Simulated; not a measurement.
# Mg_B (+1) in a 54-atom cell of BP (F-43m), part 2 of 2

How does the lattice of BP (F-43m) respond to Mg_B at charge +1, and which states lie at the filling edge? The model is a cell of 54 host atoms with 1 B taken out and 1 Mg put in.

Plane-wave PAW DFT, r2SCAN; relaxation and single points of a defect supercell at fixed charge in a uniform background.

So far: The structure; Geometry, r2SCAN.

## Step 3: Levels and charges at this geometry

Level of this step: plane-wave PAW DFT, r2SCAN; single point of a charged defect supercell on the structure relaxed with r2SCAN; PAW set soft_1.

This run also reports how far each state near the gap is spread.

File qp1.point/input.yaml:

```yaml
crystal:
  checkpoint: "../qp1.relax.run"
  host: checkpoint
total_charge: 1
basis:
  ecutwfc: 500
  xc_grid: 2
hamiltonian:
  xc: r2scan
  pseudopotentials: { kind: paw, paw: { folder: soft_1 } }
kpoints:
  mp_grid: { grid: [2, 2, 2], shift: [0.5, 0.5, 0.5] }
scf:
  occupations: { method: fixed }
  max_iter: 80
output:
  forces: true
  eigenvalues: true
  charged_corrections:
    epsilon: 9.31
    static_epsilon: 9.42
    defect_position: [0.666667, 0.333333, 0.666667]
  eigenstates: { localisation: true }
  populations: true
  band_densities: [{ bands: [v1, v1] }, { bands: [c1, c1] }]
  write_density: true
  write_potential: true
  volumetric_format: npy
  elf: true
checkpoint:
  read: "../qp1.relax.run"
  write: "../qp1.point.run"
  compress: false
  write_wavefunctions: false
  write_every: 100000
```

Command:

```
$ dft run input.yaml --threads 4 --pin off --max-ram 7536MiB --backend cpu --events-out ev --progress --plain --runs-dir out
```

Numbers of over 12 decimals in the logs are rounded to 6 here.

What it wrote:

```text
[...]
crystal.checkpoint: the structure is that of <dir>, a `relax` run, at its step 9: its result, under r2scan at a charge of 1 e; 54 atoms read, 0 with a starting moment; crystal.structure_sha256 for this input is
[...]
Crystal: 54 atoms, lattice volume = 630.129 Å³
Basis set: ecut = 500 eV, 16049 PW (Γ), exchange–correlation on 144×144×144 points (8 copies of the dense FFT grid, shifted against one another)
Bands: 165, of which v1, the nominal top of the filled ones, is band 111 counted from 1 (110 counted from 0)
Symmetry: 1 space group operations
[...]
k-points: 4 of 8 (time reversal used)
[...]
SCF iter   1: F=—  HF=-26525.100625 eV  |F-HF|=—  |Δ(HF+E_count)|=         —  Δρ=6.50e-7  dr2=4.22e-9  dr2_τ=7.86e-11  ethr=5.99e-12  ⟨swp⟩=3.0  Hψ=1551  notcnv=0
[...]
SCF iter   2: F=-26525.100625 eV  HF=-26525.100625 eV  |F-HF|=3.86e-9  |Δ(HF+E_count)|=  5.89e-10  Δρ=5.75e-7  dr2=5.14e-9  dr2_τ=9.73e-11  ethr=1.90e-12  ⟨swp⟩=9.0  Hψ=3019  notcnv=0
SCF 1 converged in 2 iterations: F = -26525.100625 eV  dr2 = 5.14e-9
[...]
SCF converged after 2 iterations
Free energy (F): -26525.100625 eV
[...]
Internal energy: -26525.100625 eV  (E = F + TS)
E sigma→0 (E₀):  -26525.100625 eV
Fermi energy:    9.668691 eV
[...]
--- Forces (eV/Å), atoms counted from 1 ---
  atom   1  B      0.00009329    -0.00001021     0.00007666
  atom   2  P      0.00018242    -0.00055414     0.00016612
  [... 6 atoms left out ...]
  atom   9  B     -0.00030954     0.00037441     0.00024397
  [... 12 atoms left out ...]
  atom  22  P      0.00060292     0.00031009     0.00060262
  [... 1 atom left out ...]
  atom  24  P      0.00010943     0.00000289    -0.00003935
  atom  25  B     -0.00001315     0.00013929    -0.00005185
  [... 2 atoms left out ...]
  atom  28  P     -0.00007500     0.00015455    -0.00001822
  [... 6 atoms left out ...]
  atom  35  B     -0.00022423     0.00014457    -0.00001576
  [... 4 atoms left out ...]
  atom  40  P      0.00010591    -0.00039763     0.00021653
  [... 4 atoms left out ...]
  atom  45  B     -0.00001273    -0.00000411    -0.00022331
  [... 1 atom left out ...]
  atom  47  Mg     0.00043910    -0.00004812    -0.00018373
  [... 3 atoms left out ...]
  atom  51  B     -0.00043934     0.00020336     0.00007932
  [... 3 atoms left out ...]
  max |Σ_I F_I| component: 4.32e-3 eV/Å
--- Charged-cell corrections in eV (Makov–Payne, q = +1.000 e, ε = 9.310 of the electrons, 9.420 with the ions) ---
[...]
E_corr1          = +0.260537  (monopole, q²α_M/2εL)
  F Makov-Payne    = n/a  (the rows are of the electrons' constant alone; dft place-levels tells what screens the charge)
[...]
--- Band table (eV) ---
[...]
[... further k-points left out ...]
--- Löwdin populations: 54 sites ---
  site symbol       q [e]
     0      B      3.6289
     1      P      4.2501
  [... 6 atoms left out ...]
     8      B      3.6271
  [... 12 atoms left out ...]
    21      P      4.8840
  [... 1 atom left out ...]
    23      P      4.6692
    24      B      3.6315
  [... 2 atoms left out ...]
    27      P      4.7055
  [... 6 atoms left out ...]
    34      B      3.6361
  [... 4 atoms left out ...]
    39      P      4.7373
  [... 4 atoms left out ...]
    44      B      3.6349
  [... 1 atom left out ...]
    46     Mg      8.5482
  [... 3 atoms left out ...]
    50      B      3.6229
  [... 3 atoms left out ...]
  spilling = 0.008404 (of n_electrons = 222.000000)
--- Band densities, each state counted as filled ---
  window                                       electrons  max residual (eV)  cut levels
  bands: [v1, v1]                               2.000000             1.5e-9           0
  bands: [c1, c1]                               2.000000             1.6e-5           0
```

Elapsed: 27 s, on 4 threads of Arm Neoverse V2, shared host; peak memory 2.6 GiB.

States next to the filling edge at the first k-point, on the run's own zero (eigenstates.tsv). The participation number counts the atoms that a state is spread over, of 54; bands count from 0.

```tsv
spin	band	energy (eV)	occupation	participation	largest share on	share
both	105	7.978	2.00	41.6	P22	0.04
both	106	7.994	2.00	43.8	P46	0.05
both	107	8.637	2.00	39.0	P40	0.06
both	108	8.645	2.00	38.7	P24	0.06
both	109	9.077	2.00	10.9	P22	0.25
both	110	9.669	2.00	18.1	P40	0.16
both	111	9.698	0.00	19.3	P24	0.16
both	112	11.229	0.00	49.5	P12	0.03
both	113	11.241	0.00	51.3	P44	0.03
both	114	11.245	0.00	51.7	P8	0.03
both	115	11.529	0.00	48.1	P46	0.03
```

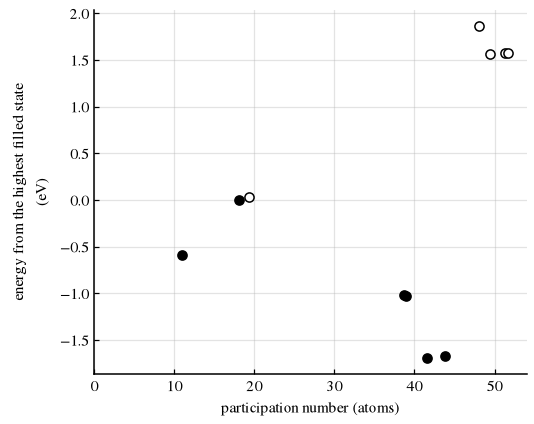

States next to the filling edge at the first k-point: energy against spread. Filled marks are occupied, open marks empty.

Valence electrons by atom (Löwdin), nearest atoms first, with the excess over far atoms of the same element, which can also hold differences between inequivalent host sites (the log counts sites from 0):

```tsv
atom	distance from the centre (Å)	electrons	excess
Mg47	0.08	8.548	-
P22	2.17	4.884	0.620
P40	2.30	4.737	0.474
P28	2.31	4.706	0.442
P24	2.34	4.669	0.406
B51	3.23	3.623	-0.003
B9	3.23	3.627	0.001
B45	3.24	3.635	0.009
```

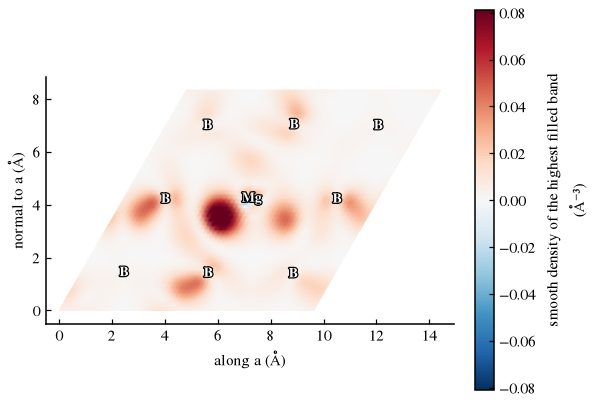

Smooth density of the highest filled band in the ac plane at fractional y = 0.333, through the centre, with atoms of B and Mg within 0.45 Å of it.

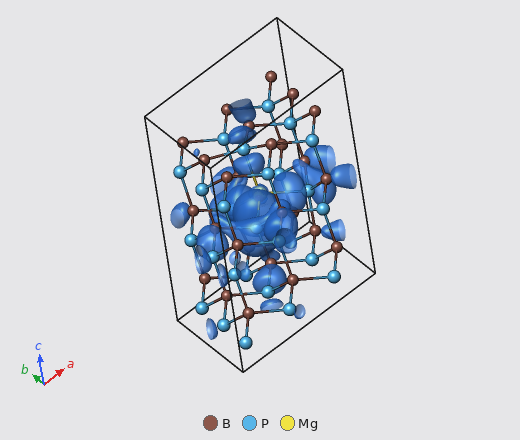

Surfaces of smooth density of the highest filled band = ±0.013 Å⁻³, which hold about 50 % of the integral of its size. The two colours are the two signs.

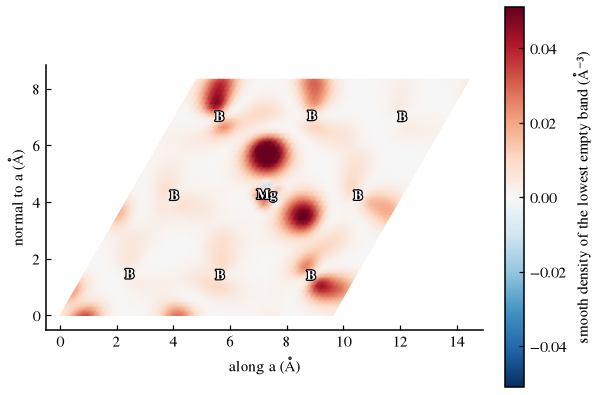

Smooth density of the lowest empty band in the ac plane at fractional y = 0.333, through the centre, with atoms of B and Mg within 0.45 Å of it.

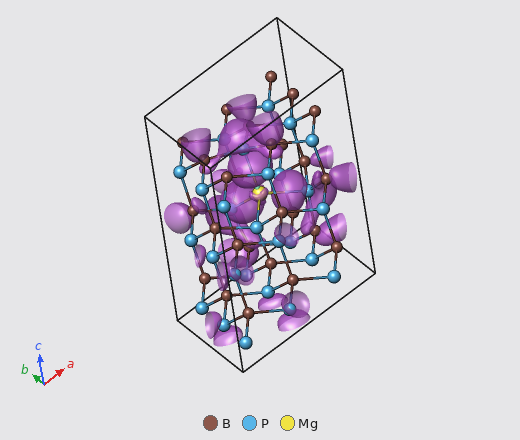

Surfaces of smooth density of the lowest empty band = ±0.012 Å⁻³, which hold about 50 % of the integral of its size. The two colours are the two signs.

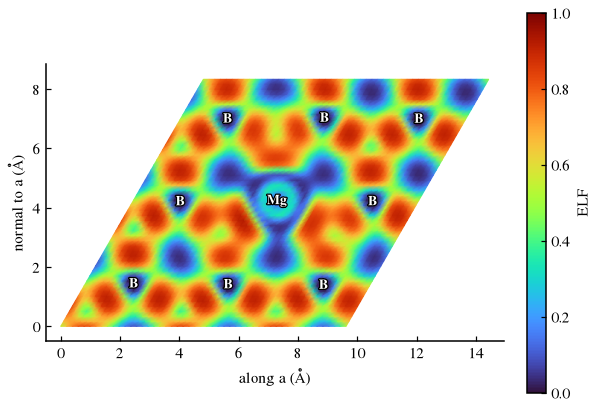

ELF in the ac plane at fractional y = 0.333, through the centre, with atoms of B and Mg within 0.45 Å of it. It is the smooth field of the valence electrons, not physical close to the nuclei.

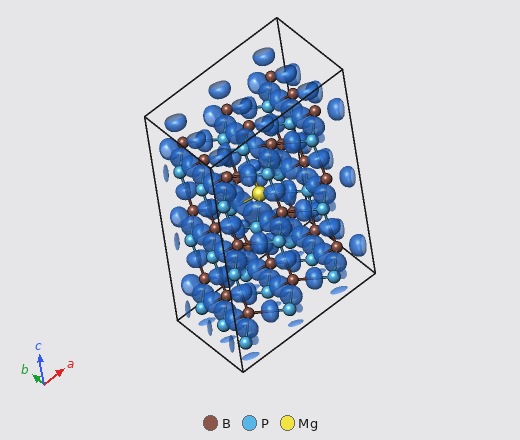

Surface of ELF = 0.85.

From the caveats of place-levels on the r2SCAN run of this state at a 2×2×2 shifted mesh, each cut to its opening words:

- charge +1: it parts from the run at its places by a charge that spreads by about 2 Å along one vector (1.4 Å or more is wide), by its potential at epsilon 9.31, taken for [...]
- charge +1: its alignment with the host at atomic sites is doubtful: the mean over the far sites moves by -0.0587 eV from their farther parts to their nearer, more than [...]
- charge +1: filled levels lie above empty ones at the fixed electron count

## Step 4: What came out

```yaml
charge: +1
total_moment: none, the run has no spin polarisation
energy_over_the_lowest_state_of_this_charge_uncorrected: 0.06 eV
energy_gained_in_the_first_finished_relaxation_of_this_state_as_set_up: 5.63 eV, from the randomly displaced start
largest_displacement_from_the_ideal_sites: 0.37 Å
neighbours_of_mg47: P 2.25, P 2.28, P 2.29, P 2.30, B 3.18, B 3.18, B 3.19, B 3.22, B 3.23, B 3.23, B 3.24 Å
move_of_mg47_off_its_site: 0.08 Å
states_at_the_filling_edge: highest filled above lowest empty
```

At charge +1 the cell relaxes by 5.63 eV from its start (a figure that depends in part on that start) in its first finished relaxation; after the last one (r2SCAN) atoms stand up to 0.37 Å from the ideal sites. place-levels (r2SCAN) holds charge +1 at 2 μB (lowest) and 0 μB (0.04 eV over the lowest), and puts (+1/0) at 0.04 eV above the valence top, with a gap of 1.41 eV. Another run of this charge, with another spin or start, lies 0.06 eV lower under r2SCAN at a 2×2×2 shifted mesh, a margin that sampling or further relaxation can turn. The energy fell by 5.630 eV from the randomly displaced start; against the sites as typed, P24 ends farthest off, by 0.37 Å, once the mean shift is taken out. Under r2SCAN at a 2×2×2 shifted mesh, the highest filled level lies above the lowest empty one, over k-points or spin channels, which fixed occupations don't describe. Keep in mind: r2SCAN makes the gap too small and tends to spread out bound carriers.

[Logs are printed without paths, hosts, clocks, repeated set-up lines and the standing remarks that a program may print on its own settings, such as how far it seeks lower states.]

[Hosts, paths, dates, database ids (printed as entryN), source tags and the programs' standing remarks are cut or masked in the printed files.]

[A defect's name tells the site on which it was built; relaxed atoms can leave that site.]

[For some hosts the program warned that the k-mesh of the response run may be too coarse for force constants and the static dielectric constant; such warnings are not shown here.]
